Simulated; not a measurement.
# SiH4O (singlet): one geometry, many settings at scale of all distances = 1.509

What do other methods and options give for SiH4O (singlet) at this geometry, and how long do they take?

Computed with an electronic-structure code, Gaussian basis. Level: the settings change from run to run.

25 further runs of the same task are left out: 24 that didn't finish, 1 set aside as unsound or not needed.

### Step 1. The system

The geometry derives from a PBE0/def2-TZVP stationary point (not a proven minimum). All distances are scaled together.

6 atoms, charge 0, spin multiplicity 1.

Atoms are counted from 1 here; the program's logs count them from 0.

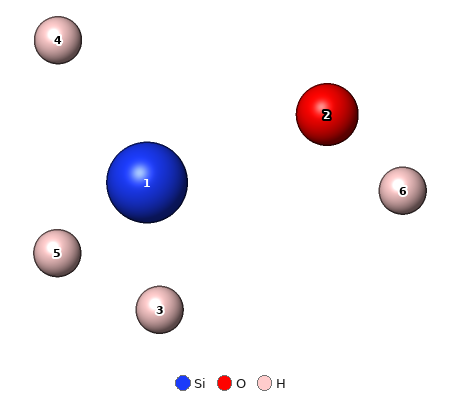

The geometry (silicon blue, oxygen red, hydrogen pink); atoms are numbered from 1 in the order of the file.

### Step 2. MP2 on RHF/cc-pVDZ

in.yaml

```yaml
crystal:
  periodic: [false, false, false]
  atoms:
    - {symbol: Si, position_ang: [0.000000, -0.037448, 0.845051]}
    - {symbol: O, position_ang: [0.000000, 0.145795, -1.634905]}
    - {symbol: H, position_ang: [1.816178, -1.126098, 1.596164]}
    - {symbol: H, position_ang: [0.000000, 2.059958, 1.614567]}
    - {symbol: H, position_ang: [-1.816178, -1.126098, 1.596164]}
    - {symbol: H, position_ang: [0.000000, -1.078567, -2.402158]}
basis:
  gaussian: {orbitals: cc-pVDZ}
magnetization: {spin_polarized: false}
correlation: {method: mp2, electrons: all}
output: {forces: true}
```

The run is started by

```sh
dft run in.yaml --threads 1 --pin off --events-out ev --progress --plain --max-ram 2393MiB
```

Standard output:

```text
Functional definition: HF
  name "HF"
  cite "Fock, Z. Phys. 61, 126 (1930) doi:10.1007/BF01340294"
  parent pbe
  exchange = exact_x
  correlation = 0
486 factors; integrals over basis functions are off by at most 1.6e-3 eV
mean field evaluation 1: about -9944.3967 eV, gradient 4.5e1 eV
mean field evaluation 2: about -9944.3974 eV, gradient 4.5e1 eV
mean field evaluation 4: about -9949.7800 eV, gradient 3.8e0 eV
mean field evaluation 8: about -9949.9145 eV, gradient 6.3e-1 eV
mean field evaluation 16: about -9933.1978 eV, gradient 1.0e0 eV
mean field evaluation 32: about -9934.1501 eV, gradient 6.1e0 eV
mean field -9949.91662107 eV, -365.6526915288 hartree, gradient 2.4e-6 eV, S^2 0.000000; 4 other end points of the search recorded, 0 dependent functions left out; unrestricted orbitals would lower it
mean field evaluation 64: about -9950.9248 eV, gradient 2.9e0 eV
unrestricted determinant -9951.93490005 eV, -365.7268619132 hartree, S^2 1.9974
reference -9949.91662107 eV, -365.6526915288 hartree; 13, 13 occupied and 39, 39 virtual orbitals, 486 factors
second order -10.20077117 eV of doubles, -0.00000000 eV of singles
the calculation of the forces begins
Total energy: -9960.11739225 eV, -366.0275629551 hartree
Atom 0 at     0.000000    -0.037448     0.845051 Å, force    -0.000000    -0.447831    -0.262449 eV/Å
Atom 1 at     0.000000     0.145795    -1.634905 Å, force    -0.000000    -3.878589    -0.142189 eV/Å
Atom 2 at     1.816178    -1.126098     1.596164 Å, force    -2.502201     1.539673    -1.019612 eV/Å
Atom 3 at     0.000000     2.059958     1.614567 Å, force     0.000000    -2.973283    -1.182176 eV/Å
Atom 4 at    -1.816178    -1.126098     1.596164 Å, force     2.502201     1.539673    -1.019612 eV/Å
Atom 5 at     0.000000    -1.078567    -2.402158 Å, force    -0.000000     4.220357     3.626039 eV/Å
Dipole moment:    -0.000000    -0.222484     0.011767 e Å
```

Wall time 1.2 s (1 thread of Arm Neoverse V1, shared host).

### Step 3. MP2 on RHF/cc-pVDZ

Edit in.yaml of step 2 so:

```diff
@@ -12,3 +12,2 @@
 magnetization: {spin_polarized: false}
-correlation: {method: mp2, electrons: all}
-output: {forces: true}
+correlation: {method: mp2, electrons: valence}
```

The command is unchanged.

Standard output:

```text
Functional definition: HF
  name "HF"
  cite "Fock, Z. Phys. 61, 126 (1930) doi:10.1007/BF01340294"
  parent pbe
  exchange = exact_x
  correlation = 0
486 factors; integrals over basis functions are off by at most 1.6e-3 eV
mean field evaluation 1: about -9944.3967 eV, gradient 4.5e1 eV
mean field evaluation 2: about -9944.3974 eV, gradient 4.5e1 eV
mean field evaluation 4: about -9949.7800 eV, gradient 3.8e0 eV
mean field evaluation 8: about -9949.9145 eV, gradient 6.3e-1 eV
mean field evaluation 16: about -9933.1978 eV, gradient 1.0e0 eV
mean field evaluation 32: about -9934.1501 eV, gradient 6.1e0 eV
mean field -9949.91662107 eV, -365.6526915288 hartree, gradient 2.4e-6 eV, S^2 0.000000; 4 other end points of the search recorded, 0 dependent functions left out; unrestricted orbitals would lower it
mean field evaluation 64: about -9950.9248 eV, gradient 2.9e0 eV
unrestricted determinant -9951.93490005 eV, -365.7268619132 hartree, S^2 1.9974
6 core orbitals not correlated: weight in the atoms' cores, before any rotation towards them, 1.000 or more for the frozen orbitals, at most 0.000 for the correlated occupied ones
reference -9949.91662107 eV, -365.6526915288 hartree; 7, 7 occupied and 39, 39 virtual orbitals, 486 factors
second order -9.98867866 eV of doubles, -0.00000000 eV of singles
Total energy: -9959.90529973 eV, -366.0197686989 hartree
```

It took 0.93 s on 1 thread of Arm Neoverse V1, shared host.

### Step 4. CISDTQ/STO-3G

Edit in.yaml of step 3 so:

```diff
@@ -10,4 +10,4 @@
 basis:
-  gaussian: {orbitals: cc-pVDZ}
-magnetization: {spin_polarized: false}
-correlation: {method: mp2, electrons: valence}
+  gaussian: {orbitals: STO-3G}
+correlation: {active_space: {ras: {orbitals: [7, 0, 5], electrons: 14, max_holes: 4, max_particles: 4}, fixed_orbitals: true}}
+accuracy: high
```

Launched as before.

Standard output:

```text
Functional definition: HF
  name "HF"
  cite "Fock, Z. Phys. 61, 126 (1930) doi:10.1007/BF01340294"
  parent pbe
  exchange = exact_x
  correlation = 0
300 factors; integrals over basis functions are off by at most 4.7e-8 eV
mean field evaluation 1: about -9815.6517 eV, gradient 3.7e1 eV
mean field evaluation 2: about -9815.6536 eV, gradient 3.7e1 eV
mean field evaluation 4: about -9822.6868 eV, gradient 1.6e1 eV
mean field evaluation 8: about -9824.4249 eV, gradient 2.5e-1 eV
mean field evaluation 16: about -9814.7145 eV, gradient 1.1e1 eV
mean field -9824.41074490 eV, -361.0404356505 hartree, gradient 2.1e-8 eV, S^2 0.000000; 2 other end points of the search recorded, 0 dependent functions left out
reference -9824.41074490 eV, -361.0404356505 hartree; 13, 13 occupied and 5, 5 virtual orbitals, 300 factors
state -9833.83388989 eV, -361.3867298413 hartree
Total energy: -9833.83388989 eV, -361.3867298413 hartree
```

It took 0.99 s on 1 thread of Arm Neoverse V1, shared host.

From the report: 43,220 determinants.

### Step 5. BCCD(T) on UHF/STO-3G

Edit in.yaml of step 4 so:

```diff
@@ -11,3 +11,5 @@
   gaussian: {orbitals: STO-3G}
-correlation: {active_space: {ras: {orbitals: [7, 0, 5], electrons: 14, max_holes: 4, max_particles: 4}, fixed_orbitals: true}}
-accuracy: high
+magnetization: {spin_polarized: true, initial_magnetization: 0}
+correlation: {method: bccd_t, electrons: outside_noble_gas}
+scf: {lower_state_search: full}
+output: {forces: true}
```

The command is unchanged.

Standard output:

```text
Functional definition: HF
  name "HF"
  cite "Fock, Z. Phys. 61, 126 (1930) doi:10.1007/BF01340294"
  parent pbe
  exchange = exact_x
  correlation = 0
211 factors; integrals over basis functions are off by at most 3.0e-5 eV
mean field evaluation 1: about -9815.6348 eV, gradient 2.6e1 eV
mean field evaluation 2: about -9815.6530 eV, gradient 2.6e1 eV
mean field evaluation 4: about -9822.6843 eV, gradient 1.1e1 eV
mean field evaluation 8: about -9824.4204 eV, gradient 1.8e-1 eV
mean field evaluation 16: about -9824.4107 eV, gradient 3.1e-3 eV
mean field evaluation 32: about -9824.7632 eV, gradient 2.2e0 eV
mean field evaluation 64: about -9829.5398 eV, gradient 8.0e-4 eV
mean field evaluation 96: about -9826.4924 eV, gradient 2.2e-4 eV
mean field evaluation 128: about -9829.8513 eV, gradient 2.8e-6 eV
mean field evaluation 160: about -9829.7229 eV, gradient 2.0e0 eV
mean field evaluation 192: about -9828.8478 eV, gradient 3.6e0 eV
mean field evaluation 224: about -9829.8301 eV, gradient 1.6e0 eV
mean field evaluation 256: about -9815.5482 eV, gradient 2.5e1 eV
mean field evaluation 288: about -9818.4643 eV, gradient 1.8e1 eV
mean field evaluation 320: about -9825.3301 eV, gradient 1.6e0 eV
mean field evaluation 352: about -9829.1688 eV, gradient 2.0e-1 eV
mean field evaluation 384: about -9828.1297 eV, gradient 5.4e-1 eV
mean field evaluation 416: about -9819.5050 eV, gradient 1.3e1 eV
mean field evaluation 448: about -9825.5338 eV, gradient 3.6e0 eV
mean field evaluation 480: about -9828.1942 eV, gradient 1.4e-1 eV
mean field evaluation 512: about -9827.4984 eV, gradient 2.5e0 eV
mean field evaluation 544: about -9816.6392 eV, gradient 1.1e1 eV
mean field evaluation 576: about -9828.0495 eV, gradient 1.4e0 eV
mean field evaluation 608: about -9828.9367 eV, gradient 1.3e0 eV
mean field evaluation 640: about -9827.3084 eV, gradient 4.9e-1 eV
mean field evaluation 672: about -9827.3469 eV, gradient 2.5e-2 eV
mean field evaluation 704: about -9821.9617 eV, gradient 3.2e0 eV
mean field evaluation 736: about -9821.6269 eV, gradient 1.5e-3 eV
mean field evaluation 768: about -9821.3017 eV, gradient 2.1e-3 eV
mean field evaluation 800: about -9825.6093 eV, gradient 4.0e0 eV
mean field evaluation 832: about -9824.1820 eV, gradient 3.1e-1 eV
mean field evaluation 864: about -9827.2982 eV, gradient 8.2e-3 eV
mean field evaluation 896: about -9825.3852 eV, gradient 6.5e-1 eV
mean field evaluation 928: about -9824.2589 eV, gradient 6.8e-2 eV
mean field evaluation 960: about -9827.8271 eV, gradient 6.7e0 eV
mean field evaluation 992: about -9829.8513 eV, gradient 1.1e-3 eV
mean field evaluation 1024: about -9827.5796 eV, gradient 2.1e0 eV
mean field evaluation 1056: about -9828.2058 eV, gradient 3.9e-3 eV
mean field evaluation 1088: about -9829.1505 eV, gradient 4.3e-2 eV
mean field evaluation 1120: about -9825.6925 eV, gradient 1.6e-2 eV
mean field evaluation 1152: about -9825.2617 eV, gradient 1.5e-1 eV
mean field evaluation 1184: about -9827.8286 eV, gradient 1.8e0 eV
mean field evaluation 1216: about -9826.8537 eV, gradient 2.3e0 eV
mean field evaluation 1248: about -9828.6732 eV, gradient 4.9e-2 eV
mean field evaluation 1280: about -9827.0406 eV, gradient 6.1e-3 eV
mean field evaluation 1312: about -9827.9497 eV, gradient 1.5e-2 eV
mean field evaluation 1344: about -9828.9500 eV, gradient 6.5e-4 eV
mean field evaluation 1376: about -9826.9920 eV, gradient 3.0e-4 eV
mean field -9829.86180071 eV, -361.2407582564 hartree, gradient 2.1e-6 eV, S^2 2.664325; 42 other end points of the search recorded, 0 dependent functions left out
determinant -9829.86180071 eV, -361.2407582564 hartree, with singles and doubles -9833.49049655 eV, -361.3741103688 hartree
determinant -9829.85130855 eV, -361.2403726766 hartree, with singles and doubles -9833.13306704 eV, -361.3609750767 hartree
determinant -9829.62984349 eV, -361.2322339860 hartree, with singles and doubles -9833.21649163 eV, -361.3640408739 hartree
determinant -9829.53983710 eV, -361.2289263121 hartree, with singles and doubles -9833.17828827 eV, -361.3626369265 hartree
determinant -9829.44541150 eV, -361.2254562352 hartree, with singles and doubles -9833.53813106 eV, -361.3758609051 hartree
determinant -9829.15054437 eV, -361.2146200680 hartree, with singles and doubles -9833.06936082 eV, -361.3586339163 hartree
determinant -9829.14184566 eV, -361.2143003964 hartree, with singles and doubles -9832.52829215 eV, -361.3387500096 hartree
determinant -9829.04170410 eV, -361.2106202619 hartree, with singles and doubles -9833.05837625 eV, -361.3582302409 hartree
determinant -9828.95002712 eV, -361.2072511951 hartree, with singles and doubles -9833.05566488 eV, -361.3581306000 hartree
determinant -9828.65722911 eV, -361.1964910665 hartree, with singles and doubles -9833.64954509 eV, -361.3799552950 hartree
determinant -9828.62273552 eV, -361.1952234508 hartree, with singles and doubles -9833.59386417 eV, -361.3779090589 hartree
determinant -9828.31903960 eV, -361.1840628313 hartree, with singles and doubles -9833.02008805 eV, -361.3568231754 hartree
determinant -9828.20580299 eV, -361.1799014628 hartree, with singles and doubles -9832.42102727 eV, -361.3348080977 hartree
determinant -9828.19396956 eV, -361.1794665923 hartree, with singles and doubles -9831.06069222 eV, -361.2848167069 hartree
determinant -9828.14890336 eV, -361.1778104398 hartree, with singles and doubles -9831.02876211 eV, -361.2836432970 hartree
determinant -9828.12222562 eV, -361.1768300510 hartree, with singles and doubles -9830.80922552 eV, -361.2755754760 hartree
determinant -9828.10527456 eV, -361.1762071110 hartree, with singles and doubles -9830.91553982 eV, -361.2794824545 hartree
determinant -9828.02846137 eV, -361.1733842785 hartree, with singles and doubles -9833.07543669 eV, -361.3588572005 hartree
determinant -9827.94970039 eV, -361.1704898657 hartree, with singles and doubles -9830.53394523 eV, -361.2654591119 hartree
determinant -9827.37625577 eV, -361.1494161646 hartree, with singles and doubles -9831.02643055 eV, -361.2835576135 hartree
determinant -9827.34689195 eV, -361.1483370643 hartree, with singles and doubles -9830.98432445 eV, -361.2820102431 hartree
determinant -9827.29818905 eV, -361.1465472656 hartree, with singles and doubles -9830.88032785 eV, -361.2781884384 hartree
determinant -9827.29674093 eV, -361.1464940484 hartree, with singles and doubles -9830.89794598 eV, -361.2788358927 hartree
determinant -9827.04064676 eV, -361.1370827612 hartree, with singles and doubles -9831.02551605 eV, -361.2835240063 hartree
determinant -9826.99200495 eV, -361.1352952077 hartree, with singles and doubles -9830.37832704 eV, -361.2597402489 hartree
determinant -9826.49242633 eV, -361.1169360318 hartree, with singles and doubles -9828.23364671 eV, -361.1809247007 hartree
determinant -9826.46030428 eV, -361.1157555684 hartree, with singles and doubles -9828.32219354 eV, -361.1841787364 hartree
determinant -9829.86180071 eV, -361.2407582564 hartree, with singles and doubles -9833.61864480 eV, -361.3788197302 hartree
determinant -9829.85130855 eV, -361.2403726766 hartree, with singles and doubles -9833.25344732 eV, -361.3653989703 hartree
determinant -9829.62984349 eV, -361.2322339860 hartree, with singles and doubles -9833.49291062 eV, -361.3741990845 hartree
determinant -9829.53983710 eV, -361.2289263121 hartree, with singles and doubles -9833.46619757 eV, -361.3732173981 hartree
determinant -9829.44541150 eV, -361.2254562352 hartree, with singles and doubles -9833.71740623 eV, -361.3824491460 hartree
determinant -9829.15054437 eV, -361.2146200680 hartree, with singles and doubles -9833.27588565 eV, -361.3662235638 hartree
determinant -9829.14184566 eV, -361.2143003964 hartree, with singles and doubles -9832.91768769 eV, -361.3530600316 hartree
determinant -9829.04170410 eV, -361.2106202619 hartree, with singles and doubles -9833.23667062 eV, -361.3647824382 hartree
determinant -9828.95002712 eV, -361.2072511951 hartree, with singles and doubles -9833.23918211 eV, -361.3648747336 hartree
determinant -9828.65722911 eV, -361.1964910665 hartree, with singles and doubles -9833.83956986 eV, -361.3869385765 hartree
determinant -9828.62273552 eV, -361.1952234508 hartree, with singles and doubles -9833.84225333 eV, -361.3870371921 hartree
determinant -9828.31903960 eV, -361.1840628313 hartree, with singles and doubles -9833.25770846 eV, -361.3655555645 hartree
determinant -9828.20580299 eV, -361.1799014628 hartree, with singles and doubles -9832.91230208 eV, -361.3528621141 hartree
determinant -9828.19396956 eV, -361.1794665923 hartree, with singles and doubles -9831.76201381 eV, -361.3105898000 hartree
determinant -9828.14890336 eV, -361.1778104398 hartree, with singles and doubles -9831.36002472 eV, -361.2958169733 hartree
determinant -9828.12222562 eV, -361.1768300510 hartree, with singles and doubles -9831.58395199 eV, -361.3040461485 hartree
determinant -9828.10527456 eV, -361.1762071110 hartree, with singles and doubles -9831.32927966 eV, -361.2946871131 hartree
determinant -9828.02846137 eV, -361.1733842785 hartree, with singles and doubles -9833.23546757 eV, -361.3647382268 hartree
determinant -9827.94970039 eV, -361.1704898657 hartree, with singles and doubles -9830.76510929 eV, -361.2739542345 hartree
determinant -9827.37625577 eV, -361.1494161646 hartree, with no singles and doubles
determinant -9827.34689195 eV, -361.1483370643 hartree, with singles and doubles -9831.35312541 eV, -361.2955634283 hartree
determinant -9827.29818905 eV, -361.1465472656 hartree, with singles and doubles -9831.66736231 eV, -361.3071114213 hartree
determinant -9827.29674093 eV, -361.1464940484 hartree, with singles and doubles -9831.29130627 eV, -361.2932916168 hartree
determinant -9827.04064676 eV, -361.1370827612 hartree, with no singles and doubles
determinant -9826.99200495 eV, -361.1352952077 hartree, with no singles and doubles
determinant -9826.49242633 eV, -361.1169360318 hartree, with no singles and doubles
determinant -9826.46030428 eV, -361.1157555684 hartree, with no singles and doubles
6 core orbitals not correlated: weight in the atoms' cores, before any rotation towards them, 1.000 or more for the frozen orbitals, at most 0.000 for the correlated occupied ones
reference -9829.86180071 eV, -361.2407582564 hartree; 7, 7 occupied and 5, 5 virtual orbitals, 211 factors
second order -0.76990340 eV of doubles, -0.00000000 eV of singles
cycle   1  -4.75777088 eV  change    -1.0e0 eV  update   1.4e-1
cycle   2  -3.96568729 eV  change    7.9e-1 eV  update   7.8e-2
cycle   3  -3.68467873 eV  change    2.8e-1 eV  update   2.9e-2
cycle   4  -3.65833712 eV  change    2.6e-2 eV  update   1.5e-2
cycle   5  -3.69456564 eV  change   -3.6e-2 eV  update   1.2e-2
cycle   6  -3.71764086 eV  change   -2.3e-2 eV  update   8.6e-3
cycle   7  -3.71901278 eV  change   -1.4e-3 eV  update   7.0e-3
cycle   8  -3.72105251 eV  change   -2.0e-3 eV  update   6.0e-3
cycle   9  -3.72961988 eV  change   -8.6e-3 eV  update   4.5e-3
cycle  10  -3.73270180 eV  change   -3.1e-3 eV  update   3.5e-3
cycle  11  -3.73290732 eV  change   -2.1e-4 eV  update   2.8e-3
cycle  12  -3.72178423 eV  change    1.1e-2 eV  update   2.1e-3
cycle  13  -3.71829048 eV  change    3.5e-3 eV  update   1.1e-3
cycle  14  -3.71790992 eV  change    3.8e-4 eV  update   6.5e-4
cycle  15  -3.71665771 eV  change    1.3e-3 eV  update   5.3e-4
cycle  16  -3.71522518 eV  change    1.4e-3 eV  update   3.9e-4
cycle  17  -3.71645046 eV  change   -1.2e-3 eV  update   2.5e-4
cycle  18  -3.71764071 eV  change   -1.2e-3 eV  update   1.6e-4
cycle  19  -3.71772871 eV  change   -8.8e-5 eV  update   1.2e-4
cycle  20  -3.71763579 eV  change    9.3e-5 eV  update   9.9e-5
cycle  21  -3.71765447 eV  change   -1.9e-5 eV  update   7.8e-5
cycle  22  -3.71757047 eV  change    8.4e-5 eV  update   5.8e-5
cycle  23  -3.71743216 eV  change    1.4e-4 eV  update   4.2e-5
cycle  24  -3.71737623 eV  change    5.6e-5 eV  update   2.8e-5
cycle  25  -3.71737144 eV  change    4.8e-6 eV  update   1.9e-5
cycle  26  -3.71735489 eV  change    1.7e-5 eV  update   1.3e-5
cycle  27  -3.71732883 eV  change    2.6e-5 eV  update   1.1e-5
cycle  28  -3.71731369 eV  change    1.5e-5 eV  update   9.5e-6
cycle  29  -3.71731997 eV  change   -6.3e-6 eV  update   8.0e-6
cycle  30  -3.71733653 eV  change   -1.7e-5 eV  update   5.9e-6
cycle  31  -3.71734657 eV  change   -1.0e-5 eV  update   4.1e-6
cycle  32  -3.71734536 eV  change    1.2e-6 eV  update   2.7e-6
cycle  33  -3.71734070 eV  change    4.7e-6 eV  update   1.9e-6
cycle  34  -3.71733940 eV  change    1.3e-6 eV  update   1.3e-6
cycle  35  -3.71733819 eV  change    1.2e-6 eV  update   9.4e-7
cycle  36  -3.71733959 eV  change   -1.4e-6 eV  update   7.1e-7
cycle  37  -3.71733933 eV  change    2.6e-7 eV  update   4.5e-7
cycle  38  -3.71733977 eV  change   -4.5e-7 eV  update   3.0e-7
cycle  39  -3.71733941 eV  change    3.6e-7 eV  update   1.9e-7
cycle  40  -3.71733920 eV  change    2.1e-7 eV  update   1.5e-7
cycle  41  -3.71733938 eV  change   -1.8e-7 eV  update   1.6e-7
cycle  42  -3.71733912 eV  change    2.5e-7 eV  update   1.1e-7
cycle  43  -3.71733992 eV  change   -7.9e-7 eV  update   1.0e-7
cycle  44  -3.71733983 eV  change    8.4e-8 eV  update   9.9e-8
cycle   1  -3.71733887 eV  update   1.9e-7
cycle   2  -3.71733771 eV  change    1.2e-6 eV  update   1.3e-7
cycle   3  -3.71733730 eV  change    4.2e-7 eV  update   1.1e-7
cycle   4  -3.71733719 eV  change    1.0e-7 eV  update   1.0e-7
cycle   5  -3.71733726 eV  change   -6.7e-8 eV  update   9.3e-8
cycle   6  -3.71733741 eV  change   -1.5e-7 eV  update   8.3e-8
cycle   7  -3.71733758 eV  change   -1.7e-7 eV  update   6.9e-8
cycle   8  -3.71733761 eV  change   -3.2e-8 eV  update   4.4e-8
cycle   9  -3.71733765 eV  change   -3.3e-8 eV  update   2.7e-8
cycle  10  -3.71733769 eV  change   -4.2e-8 eV  update   1.9e-8
cycle  11  -3.71733771 eV  change   -2.3e-8 eV  update   1.4e-8
perturbative correction -0.32833454 eV, -0.0120660717 hartree
WARN: the results are in doubt because among natural orbitals full CI differs from the method by -0.146 eV
the calculation of the forces begins
Total energy: -9833.90747296 eV, -361.3894339694 hartree
Atom 0 at     0.000000    -0.037448     0.845051 Å, force    -0.000000    -0.266581     0.751384 eV/Å
Atom 1 at     0.000000     0.145795    -1.634905 Å, force    -0.000000    -3.594635    -0.141578 eV/Å
Atom 2 at     1.816178    -1.126098     1.596164 Å, force    -2.964901     1.802503    -1.210837 eV/Å
Atom 3 at     0.000000     2.059958     1.614567 Å, force    -0.000000    -3.509135    -1.283706 eV/Å
Atom 4 at    -1.816178    -1.126098     1.596164 Å, force     2.964901     1.802503    -1.210837 eV/Å
Atom 5 at     0.000000    -1.078567    -2.402158 Å, force     0.000000     3.765346     3.095573 eV/Å
Dipole moment:     0.000000    -0.077495    -0.038886 e Å
In doubt: among natural orbitals full CI differs from the method by -0.146 eV
```

It took 12 s on 1 thread of Arm Neoverse V1, shared host.

From the report: ⟨S²⟩ of the determinant 2.664 (pure singlet: 0.00); correlation -4.0457 eV; largest double amplitude 0.16. The determinant is far from a pure spin state, so its energy mixes those of several spin states (harmless only where they are near-degenerate, as at dissociation). Mind the lines of doubt at the end of the log.

[end of part 1 of 2]
